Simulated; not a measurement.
# SiC (P6_3mc): V_C (site 1), q = −2

Wanted: the geometry of V_C (site 1) at charge −2 in SiC (P6_3mc), and the states that it brings. We take a cell of 108 host atoms with 1 C taken out.

Main program and level: unnamed code; plane-wave PAW DFT, r2SCAN; relaxation and single points of a defect supercell at fixed charge in a uniform background.

**1. Starting point**

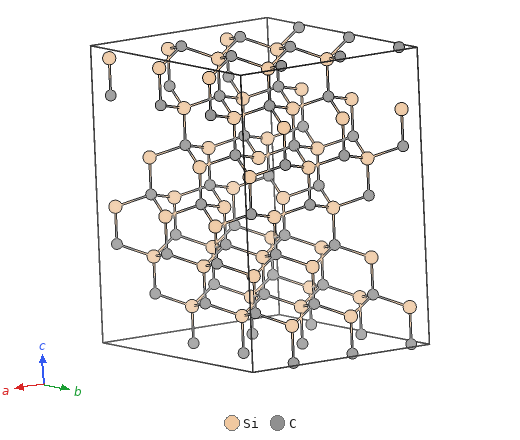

The cell as given, from a free direction (silicon light orange, carbon grey). Bonds to atoms that aren't drawn are left out. Some periodic images of atoms are drawn too.

The cell holds 107 atoms: 54 Si and 53 C. Its edges and angles: a = 9.097 Å, b = 9.097 Å, c = 14.881 Å, α = 90.0°, β = 90.0°, γ = 120.0°. It derives from SiC (space group P6_3mc). Nearest the centre at fractional (0.556, 0.444, 0.542): Si88 at 1.86 Å, Si53 at 1.86 Å, Si100 at 1.86 Å, Si51 at 1.86 Å, C47 at 3.03 Å, C94 at 3.03 Å, C11 at 3.03 Å, C106 at 3.03 Å. The cell carries charge −2.

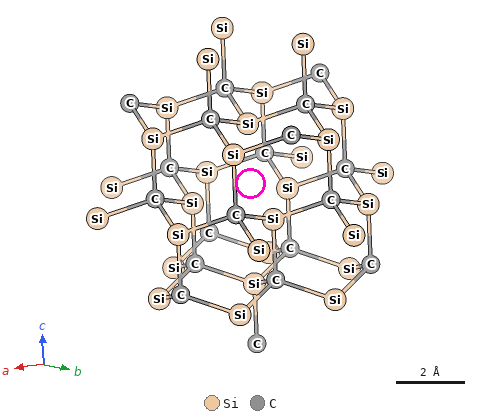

The atoms within 5 Å of the centre. A ring marks the centre wherever it is empty.

Screening for the image-charge correction: ε∞ = (7.09, 7.09, 7.35), ε0 = (10.43, 10.43, 10.95), computed on the host (DFPT, PBEsol, on the r2SCAN cell), and a cell off the functional's own equilibrium shifts the ionic part.

The relaxed host is scaled by −1.5 % along all axes; the dielectric constants are those of the unstrained host.

The cell's shortest repeat is 9.1 Å.

The run is spin-polarised, with the moment locked to 2 μB.

**2. Relaxation, r2SCAN**

Each atom starts 0.05 Å or so off its site in a random direction: a symmetric start keeps its symmetry, and would miss off-centre moves and Jahn–Teller distortions. Forces are taken at one point at (¼, ¼, ¼). The cell holds 2 electrons more than the neutral one, with a uniform background that keeps it neutral on the whole. The moment is locked at 2 μB to get this spin state; other moments, where tried, are runs of their own.

File qm2_M2.relax/input.yaml:

```yaml
crystal:
  lattice:
    - [3.032485, 0.0, 0.0]
    - [-1.5162425, 2.62620905, 0.0]
    - [0.0, 0.0, 14.88124644]
  atoms:
    - { symbol: Si, position: [0.33333333, 0.66666667, 0.8329854] }
    - { symbol: Si, position: [0.66666667, 0.33333333, 0.3329854] }
    - { symbol: Si, position: [0.66666667, 0.33333333, 0.66650102] }
    - { symbol: Si, position: [0.33333333, 0.66666667, 0.16650102] }
    - { symbol: Si, position: [0.0, 0.0, 0.49972248] }
    - { symbol: Si, position: [0.0, 0.0, 0.99972248] }
    - { symbol: C, position: [0.0, 0.0, 0.87436694] }
    - { symbol: C, position: [0.0, 0.0, 0.37436694] }
    - { symbol: C, position: [0.33333333, 0.66666667, 0.70799668] }
    - { symbol: C, position: [0.66666667, 0.33333333, 0.20799668] }
    - { symbol: C, position: [0.66666667, 0.33333333, 0.54152848] }
    - { symbol: C, position: [0.33333333, 0.66666667, 0.04152848] }
  supercell: [3, 3, 1]
  defects: [{ vacancy: 58 }]
total_charge: -2
basis:
  ecutwfc: 500
  xc_grid: 2
hamiltonian:
  xc: r2scan
  pseudopotentials: { kind: paw, paw: { folder: soft_1 } }
kpoints:
  mp_grid: { grid: [1, 1, 1], shift: [0.25, 0.25, 0.25] }
magnetization:
  spin_polarized: true
  initial_magnetization: 2
  spin_locking: { lock_magnetization: hard }
scf:
  occupations: { method: fixed }
  max_iter: 80
output:
  forces: true
  charged_corrections:
    epsilon: [7.09, 7.09, 7.35]
    static_epsilon: [10.43, 10.43, 10.95]
relax:
  f_tol: 0.02
  max_steps: 80
  random_displacement: { amplitude: 0.05, seed: 2498 }
checkpoint:
  write: "../qm2_M2.relax.run"
  compress: false
  write_wavefunctions: true
  write_every: 100000
```

Started as:

```
dft run input.yaml --threads 4 --pin off --max-ram 15073MiB --backend cpu --events-out ev --progress --plain --runs-dir out
```

Numbers of over 12 decimals in the logs are rounded to 6 here.

The program printed:

```text
[... repeated set-up lines and file paths are left out, and long positions are rounded to six places ...]
Warning: This run holds its total moment fixed (magnetization.spin_locking.lock_magnetization: hard) and mixes its density by anderson or broyden (scf.mixing.algorithm, typed or taken by auto). [...]
Engine: dft, aarch64-unknown-linux-gnu
Pseudopotentials: kind: paw
Pseudopotential: Si, paw, valence charge 4, recommended cutoff 500 eV (meta_gga), soft_1/Si.paw
Pseudopotential: C, paw, valence charge 4, recommended cutoff 500 eV (meta_gga), soft_1/C.paw
Functional definition: r2SCAN
  parameter k0 = 0.174
  parameter k1 = 0.065
  parameter a1 = 4.9479
  exchange = r2scan_x(k0 = k0, k1 = k1, a1 = a1)
  correlation = r2scan_c
Crystal: 107 atoms, lattice volume = 1066.620 Å³
Basis set: ecut = 500 eV, 27187 PW (Γ), exchange–correlation on 144×144×240 points (8 copies of the dense FFT grid, shifted against one another)
Bands: 323, of which v1, the nominal top of the filled ones, is band 215 counted from 1 (214 counted from 0)
Symmetry: 1 space group operations
k-points: 1
Non-local potential: Si, projectors of the file, l = 0: 2, l = 1: 2, l = 2: 1
Non-local potential: C, projectors of the file, l = 0: 2, l = 1: 2, l = 2: 1
PAW form: soft (Blöchl's): semilocal exchange-correlation on the pseudo side does not see the compensation charge
PAW frozen core: Si, regenerated for the run's functional (the file was generated under x = pbe(κ = 0.804, μ = 0.219515), c = pbe(β = 0.066725))
PAW frozen core: C, regenerated for the run's functional (the file was generated under x = pbe(κ = 0.804, μ = 0.219515), c = pbe(β = 0.066725))
PAW one-centre angular grid: Si, 302 points (default); XC on 160 Gauss nodes
PAW one-centre angular grid: C, 302 points (default); XC on 219 of its mesh's 2255 points in the sphere
Initial density: superposition of atomic densities (chi_scale 0.1, normalization cell)
Starting moments: Σ|m| = 2 μB on 107 of 107 sites
Initial wavefunctions: pseudopotential atomic-orbital guess
Functional: x = r2scan, c = r2scan; τ floored in thin density (d = 2e-4 eV/Å³)
SCF iter   1: F=—  HF=-47922.287505 eV  |F-HF|=—  |Δ(HF+E_count)|=         —  Δρ=7.48e-2 (↑7.38e-2 ↓7.48e-2)  dr2=2.86e2  dr2_τ=7.99e0  dr2_m=4.18e-2  M=2.000 μB ∫|m|=2.000 μB  β_m=1.20  ethr=3.10e-3  ⟨swp⟩=5.0  Hψ=2212  notcnv=0  defer=208
preconditioner: auto → Resta (q_TF=auto, 2.345 Å⁻¹)  ε∞=3.8  [insulator: Δε(μ)=0.258 eV  Ē_g=14.087 eV  n_scr=244 (ndim 8)  ℏωp=23.6 eV  f_vac=0.000  ε∞_Penn≈3.8]
spin=Collinear: Resta preconditioning applied to the charge; magnetization (m = ρ↑ − ρ↓) channel mixes plain (no charge-response kernel on spin).
SCF iter   2: F=—  HF=-47866.725670 eV  |F-HF|=—  |Δ(HF+E_count)|=    5.56e1  Δρ=4.34e-2 (↑4.34e-2 ↓4.34e-2)  dr2=9.45e1  dr2_τ=3.91e-1  dr2_m=3.95e-3  M=2.000 μB ∫|m|=2.118 μB  β_m=1.20  ethr=3.10e-3  ⟨swp⟩=3.0  Hψ=1107  notcnv=0  defer=212  κ⁻¹=1.0e0(r=1)
SCF iter   3: F=—  HF=-47848.423975 eV  |F-HF|=—  |Δ(HF+E_count)|=    1.83e1  Δρ=1.60e-2 (↑1.60e-2 ↓1.60e-2)  dr2=7.58e0  dr2_τ=3.53e-2  dr2_m=1.31e-3  M=2.000 μB ∫|m|=2.331 μB  β_m=1.20  ethr=3.10e-3  ⟨swp⟩=3.0  Hψ=999  notcnv=0  defer=211  κ⁻¹=6.6e-2(r=2)
SCF iter   4: F=—  HF=-47849.154416 eV  |F-HF|=—  |Δ(HF+E_count)|=   7.30e-1  Δρ=1.06e-2 (↑1.06e-2 ↓1.06e-2)  dr2=2.69e0  dr2_τ=1.51e-2  dr2_m=4.14e-4  M=2.000 μB ∫|m|=2.367 μB  β_m=1.20  ethr=1.76e-3  ⟨swp⟩=3.0  Hψ=1002  notcnv=0  defer=212  κ⁻¹=5.0e-3(r=3)
SCF iter   5: F=—  HF=-47849.579851 eV  |F-HF|=—  |Δ(HF+E_count)|=   4.25e-1  Δρ=3.09e-3 (↑3.05e-3 ↓3.09e-3)  dr2=2.73e-1  dr2_τ=1.83e-3  dr2_m=6.23e-4  M=2.000 μB ∫|m|=2.426 μB  β_m=1.20  ethr=6.26e-4  ⟨swp⟩=2.0  Hψ=451  notcnv=0  defer=212  κ⁻¹=2.4e-3(r=4)
SCF iter   6: F=—  HF=-47849.644964 eV  |F-HF|=—  |Δ(HF+E_count)|=   6.51e-2  Δρ=9.10e-4 (↑8.63e-4 ↓9.10e-4)  dr2=2.74e-2  dr2_τ=1.85e-4  dr2_m=1.28e-4  M=2.000 μB ∫|m|=2.500 μB  β_m=1.20  ethr=6.34e-5  ⟨swp⟩=3.5  Hψ=877  notcnv=0  defer=212  κ⁻¹=3.5e-5(r=5)
SCF iter   7: F=—  HF=-47849.647740 eV  |F-HF|=—  |Δ(HF+E_count)|=   2.78e-3  Δρ=3.96e-4 (↑3.96e-4 ↓3.40e-4)  dr2=7.29e-3  dr2_τ=3.25e-5  dr2_m=6.51e-5  M=2.000 μB ∫|m|=2.574 μB  β_m=1.20  ethr=6.38e-6  ⟨swp⟩=3.0  Hψ=776  notcnv=0  defer=212  κ⁻¹=1.6e-5(r=6)
SCF iter   8: F=—  HF=-47849.648229 eV  |F-HF|=—  |Δ(HF+E_count)|=   4.89e-4  Δρ=2.40e-4 (↑2.40e-4 ↓2.32e-4)  dr2=2.40e-3  dr2_τ=6.19e-6  dr2_m=1.65e-5  M=2.000 μB ∫|m|=2.607 μB  β_m=1.20  ethr=1.69e-6  ⟨swp⟩=2.0  Hψ=664  notcnv=0  defer=212  κ⁻¹=2.5e-6(r=7)
SCF iter   9: F=—  HF=-47849.648634 eV  |F-HF|=—  |Δ(HF+E_count)|=   4.04e-4  Δρ=8.57e-5 (↑7.82e-5 ↓8.57e-5)  dr2=3.71e-4  dr2_τ=1.35e-6  dr2_m=7.35e-6  M=2.000 μB ∫|m|=2.654 μB  β_m=1.20  ethr=5.58e-7  ⟨swp⟩=3.0  Hψ=879  notcnv=0  defer=212  κ⁻¹=8.9e-7(r=8)
SCF iter  10: F=—  HF=-47849.648667 eV  |F-HF|=—  |Δ(HF+E_count)|=   3.30e-5  Δρ=5.81e-5 (↑5.18e-5 ↓5.81e-5)  dr2=1.22e-4  dr2_τ=3.22e-7  dr2_m=1.26e-6  M=2.000 μB ∫|m|=2.664 μB  β_m=1.20  ethr=8.63e-8  ⟨swp⟩=3.0  Hψ=763  notcnv=0  defer=212  κ⁻¹=4.8e-7(r=8)
SCF iter  11: F=—  HF=-47849.648673 eV  |F-HF|=—  |Δ(HF+E_count)|=   6.18e-6  Δρ=2.81e-5 (↑2.41e-5 ↓2.81e-5)  dr2=5.52e-5  dr2_τ=8.90e-8  dr2_m=5.97e-7  M=2.000 μB ∫|m|=2.662 μB  β_m=1.20  ethr=2.84e-8  ⟨swp⟩=3.0  Hψ=866  notcnv=0  defer=212  κ⁻¹=3.5e-6(r=8)
SCF iter  12: F=—  HF=-47849.648675 eV  |F-HF|=—  |Δ(HF+E_count)|=   2.42e-6  Δρ=1.21e-5 (↑1.21e-5 ↓1.12e-5)  dr2=6.12e-6  dr2_τ=1.75e-8  dr2_m=1.36e-7  M=2.000 μB ∫|m|=2.660 μB  β_m=1.20  ethr=2.33e-9  ⟨swp⟩=3.0  Hψ=2003  notcnv=0  κ⁻¹=2.2e-6(r=8)
SCF iter  13: F=-47849.648676 eV  HF=-47849.648677 eV  |F-HF|=1.19e-6  |Δ(HF+E_count)|=   1.72e-6  Δρ=5.60e-6 (↑5.52e-6 ↓5.60e-6)  dr2=2.61e-6  dr2_τ=6.14e-9  dr2_m=2.83e-8  M=2.000 μB ∫|m|=2.659 μB  ethr=1.42e-9  ⟨swp⟩=4.0  Hψ=1412  notcnv=0
SCF 1 converged in 13 iterations: F = -47849.648676 eV  dr2 = 2.61e-6
  greatest PAW one-centre occupation: 0.677 electrons in one spin orbital (limit 2), on the C atom at site 10 (counted from 0), in its partial waves of l = 0
relax step   1: F+E_penalty+E_count = -47849.64867571 eV  Δ(F+E_penalty+E_count) = +0.000e0 eV  max|allowed force component| = 2.631e0 eV/Å  Δτ_max = 0.0000 Å  (13 SCF iters, dr2 threshold 1.00e-5 eV, accepted)
[... the SCF cycles and remarks between the steps are left out from here to the last step ...]
relax step   2: F+E_penalty+E_count = -47852.72166055 eV  Δ(F+E_penalty+E_count) = -3.073e0 eV  max|allowed force component| = 1.747e0 eV/Å  Δτ_max = 0.1078 Å  (8 SCF iters, dr2 threshold 1.00e-4 eV, accepted)
[...]
SCF iter   2: F=—  HF=-47854.044682 eV  |F-HF|=—  |Δ(HF+E_count)|=   2.41e-4  Δρ=3.10e-5 (↑3.10e-5 ↓3.05e-5)  dr2=4.02e-5  dr2_τ=4.40e-8  dr2_m=1.36e-7  M=2.000 μB ∫|m|=2.194 μB  β_m=1.20  ethr=1.84e-8  ⟨swp⟩=2.0  Hψ=985  notcnv=0  defer=209  κ⁻¹=1.0e0(r=1)
SCF iter   3: F=—  HF=-47854.044676 eV  |F-HF|=—  |Δ(HF+E_count)|=   5.81e-6  Δρ=1.65e-5 (↑1.54e-5 ↓1.65e-5)  dr2=8.83e-6  dr2_τ=1.82e-8  dr2_m=4.07e-8  M=2.000 μB ∫|m|=2.194 μB  β_m=1.20  ethr=9.35e-9  ⟨swp⟩=2.0  Hψ=763  notcnv=0  defer=209  κ⁻¹=2.3e-1(r=2)
SCF iter   4: F=—  HF=-47854.044677 eV  |F-HF|=—  |Δ(HF+E_count)|=   5.50e-7  Δρ=6.46e-6 (↑6.24e-6 ↓6.46e-6)  dr2=1.43e-6  dr2_τ=3.40e-9  dr2_m=2.70e-8  M=2.000 μB ∫|m|=2.194 μB  β_m=1.20  ethr=2.05e-9  ⟨swp⟩=2.5  Hψ=767  notcnv=0  defer=209  κ⁻¹=1.5e-2(r=3)
SCF iter   5: F=—  HF=-47854.044677 eV  |F-HF|=—  |Δ(HF+E_count)|=   4.07e-7  Δρ=2.43e-6 (↑2.30e-6 ↓2.43e-6)  dr2=1.54e-7  dr2_τ=6.89e-10  dr2_m=6.37e-9  M=2.000 μB ∫|m|=2.194 μB  β_m=1.20  ethr=3.33e-10  ⟨swp⟩=3.0  Hψ=864  notcnv=0  defer=209  κ⁻¹=1.9e-3(r=4)
SCF iter   6: F=—  HF=-47854.044677 eV  |F-HF|=—  |Δ(HF+E_count)|=   8.92e-8  Δρ=1.14e-6 (↑1.07e-6 ↓1.14e-6)  dr2=3.32e-8  dr2_τ=1.42e-10  dr2_m=9.78e-10  M=2.000 μB ∫|m|=2.194 μB  β_m=1.20  ethr=2.33e-11  ⟨swp⟩=4.5  Hψ=1827  notcnv=0  κ⁻¹=7.2e-4(r=5)
SCF iter   7: F=-47854.044677 eV  HF=-47854.044677 eV  |F-HF|=1.75e-9  |Δ(HF+E_count)|=   1.56e-8  Δρ=5.65e-7 (↑5.65e-7 ↓5.59e-7)  dr2=9.58e-9  dr2_τ=3.92e-11  dr2_m=8.99e-11  M=2.000 μB ∫|m|=2.194 μB  ethr=7.72e-12  ⟨swp⟩=4.0  Hψ=1411  notcnv=0
SCF 8 converged in 7 iterations: F = -47854.044677 eV  dr2 = 9.58e-9
relax step   8: F+E_penalty+E_count = -47854.04467709 eV  Δ(F+E_penalty+E_count) = -2.196e-4 eV  max|allowed force component| = 1.385e-2 eV/Å  Δτ_max = 0.0028 Å  (7 SCF iters, accepted)
NSCF: frozen V_eff on 1 k-points
the band table was solved once a step of the walk had ended and its energy, with any forces and stress, was formed, with the checks that follow a solve (3456 applications of the Hamiltonian). They found nothing against the state; [...]
iter 1 solved again at ethr=2.23e-12 eV; its pass at ethr=3.10e-3 eV (dr2=9.59e-9 eV) is discarded
SCF iter   1: F=—  HF=-47854.044677 eV  |F-HF|=—  |Δ(HF+E_count)|=         —  Δρ=5.65e-7 (↑5.65e-7 ↓5.59e-7)  dr2=9.55e-9  dr2_τ=3.93e-11  dr2_m=8.93e-11  M=2.000 μB ∫|m|=2.194 μB  β_m=1.20  ethr=2.23e-12  ⟨swp⟩=2.0  Hψ=2226  notcnv=0
SCF iter   2: F=-47854.044677 eV  HF=-47854.044677 eV  |F-HF|=1.56e-9  |Δ(HF+E_count)|=   1.69e-9  Δρ=4.14e-7 (↑4.12e-7 ↓4.14e-7)  dr2=4.99e-9  dr2_τ=2.11e-11  dr2_m=7.25e-12  M=2.000 μB ∫|m|=2.194 μB  ethr=2.22e-12  ⟨swp⟩=3.0  Hψ=1075  notcnv=0
SCF 9 converged in 2 iterations: F = -47854.044677 eV  dr2 = 4.99e-9
NSCF: frozen V_eff on 1 k-points
the band table was solved once a step of the walk had ended and its energy, with any forces and stress, was formed, with the checks that follow a solve (2084 applications of the Hamiltonian). They found nothing against the state; [...]
SCF converged after 2 iterations
Stability not checked: this state was not tested for a lower state beside it, because the mixer in use, unlike msr1, does not test its closes by its own steps (another_mixer; see scf.mixing.algorithm and scf.lower_state_search)
Magnetization: 2.0000 μB (216.0000 up, 214.0000 down)
Absolute magnetization: 2.2003 μB (∫|ρ↑−ρ↓|, with the PAW one-centre terms)
Spin contamination: 0.0172 ħ² per cell (⟨S²⟩ above its minimum at these occupations)
Per-site moments (μB) at R_I (Å): [(6.985375899822191e-5, 0.762649), (0.00279892, 0.763753), (-0.000194149, 0.760264), [... 104 left out ...]
Free energy (F): -47854.044677 eV
Harris-Foulkes:  -47854.044677 eV  (|F-HF|=1.56e-9)
Internal energy: -47854.044677 eV  (E = F + TS)
E sigma→0 (E₀):  -47854.044677 eV
Fermi energy:    11.788823 (↑ 11.788823, ↓ 11.502900) eV
--- Per-component energies (eV) ---
  E_band       = 1549.504352
  E_kinetic    = 7276.175687
  E_local      = -4949.416328  (includes V_loc(G=0)·N_el)
  E_nonlocal   = 2389.394359
  E_hartree    = 1715.211466
  E_xc         = -5493.699163
  E_vxc        = -6385.244308  (∫ρ·V_xc dr)
  E_paw        = -33383.809919  (= ΣΔE_a)
  E_vpaw       = -508.378284  (= ΣTr[D̂ρ^β])
  E_aug_tail   = 0.000767  (compensation charges beyond the density's cutoff)
  E_vtau       = 296.549484  (kinetic-family band-sum trace: ∫τ·v_τ [+ j·A + Jᵃ·Aᵃ] dr)
  E_ewald      = -15402.461143
  E_core_change = -5.440403  (= ΣΔE_core)
  E_smearing   = -0.000000  (= −TS)
  E_closure    = -0.000000  (closes the sum)
  E_deformation_potential = -37.610618  (in the stress; not in F)
  Σ components = -47854.044677   (vs F -47854.044677, Δ=0.00e0)
--- Forces (eV/Å), atoms counted from 1 ---
  atom   1  Si     0.00019990     0.00015191    -0.00054584
  atom   2  Si    -0.00037908     0.00139146    -0.00038882
  [... 8 atoms left out ...]
  atom  11  C     -0.00329308    -0.00386094     0.00391849
  [... 11 atoms left out ...]
  atom  23  C     -0.00366366     0.00311166     0.00467691
  [... 23 atoms left out ...]
  atom  47  C      0.00096910     0.00522439     0.00122572
  [... 3 atoms left out ...]
  atom  51  Si     0.00286803     0.00409689     0.01197225
  [... 1 atom left out ...]
  atom  53  Si     0.01391485     0.00433259    -0.00694142
  [... 16 atoms left out ...]
  atom  70  C     -0.00220067     0.00412467     0.00097741
  [... 17 atoms left out ...]
  atom  88  Si    -0.00231878    -0.01196582    -0.00582011
  [... 5 atoms left out ...]
  atom  94  C     -0.00342261     0.00364455     0.00347289
  [... 5 atoms left out ...]
  atom 100  Si    -0.00533965    -0.00207688     0.00397737
  [... 5 atoms left out ...]
  atom 106  C      0.00360695     0.00214673     0.00128963
  [... 1 atom left out ...]
  max |Σ_I F_I| component: 4.27e-2 eV/Å
--- Charged-cell corrections in eV (Makov–Payne, q = -2.000 e, ε = [10.430, 10.430, 10.950]) ---
  F (periodic)     = -47854.044677  (uncorrected; the corrections below are reported, never added to it)
  E_corr1          = +0.676234  (monopole, q²α_M/2ε̄L, of the cell on which ε is isotropic)
  F Makov-Payne    = -47853.368443  (F + E_corr1; no measured alignment; for a localised charge, not one spread in a band: unchecked)
  no potential alignment in this run, which stands beside a crystal: run the host's input off dft write-host-input, and read the two finished runs by dft place-levels (neither reads a slab, a wire or a sheet, whose cell leaves a vacuum)
--- Band table (eV) ---
  k-point 0 ↑: bands = ["-6.3648", "-5.9521", "-5.8731", "-5.8369", [... 315 left out ...] "18.9315", "18.9580", "18.9914", "19.0136"]
  k-point 0 ↓: bands = ["-6.3583", "-5.9381", "-5.8676", "-5.8271", [... 315 left out ...] "18.9516", "18.9801", "19.0162", "19.0441"]
--- Relaxed structure (8 steps of the walk, 7 accepted, 0 SCFs on fresh bases) ---
  F+E_penalty+E_count = -47854.04467709 eV   max|allowed force component| = 1.385e-2 eV/Å
  atoms:
    - { symbol: Si, position: [0.111692, 0.221400, 0.832014] }
    - { symbol: Si, position: [0.225204, 0.115341, 0.335355] }
    [... 8 atoms left out ...]
    - { symbol: C, position: [0.220167, 0.109403, 0.541683] }
    [... 11 atoms left out ...]
    - { symbol: C, position: [0.221378, 0.444668, 0.541570] }
    [... 23 atoms left out ...]
    - { symbol: C, position: [0.557864, 0.116705, 0.540736] }
    [... 3 atoms left out ...]
    - { symbol: Si, position: [0.542745, 0.435959, 0.651397] }
    [... 1 atom left out ...]
    - { symbol: Si, position: [0.352800, 0.341950, 0.510928] }
    [... 16 atoms left out ...]
    - { symbol: C, position: [0.558447, 0.775710, 0.540635] }
    [... 17 atoms left out ...]
    - { symbol: Si, position: [0.662455, 0.354742, 0.502381] }
    [... 5 atoms left out ...]
    - { symbol: C, position: [0.891258, 0.446245, 0.540747] }
    [... 5 atoms left out ...]
    - { symbol: Si, position: [0.665392, 0.646029, 0.501245] }
    [... 5 atoms left out ...]
    - { symbol: C, position: [0.892520, 0.780477, 0.540492] }
    [... 1 atom left out ...]
```

It took 9.1 min on 4 threads of Arm Neoverse V2, shared host; peak memory 5.1 GiB; 36 min of CPU time.

[end of part 1 of 2]

[Logs are printed without paths, hosts, clocks, repeated set-up lines and the standing remarks that a program may print on its own settings, such as how far it seeks lower states.]

[Hosts, paths, dates, database ids (printed as entryN), source tags and the programs' standing remarks are cut or masked in the printed files.]

[A defect's name tells the site on which it was built; relaxed atoms can leave that site.]

[For some hosts the program warned that the k-mesh of the response run may be too coarse for force constants and the static dielectric constant; such warnings are not shown here.]
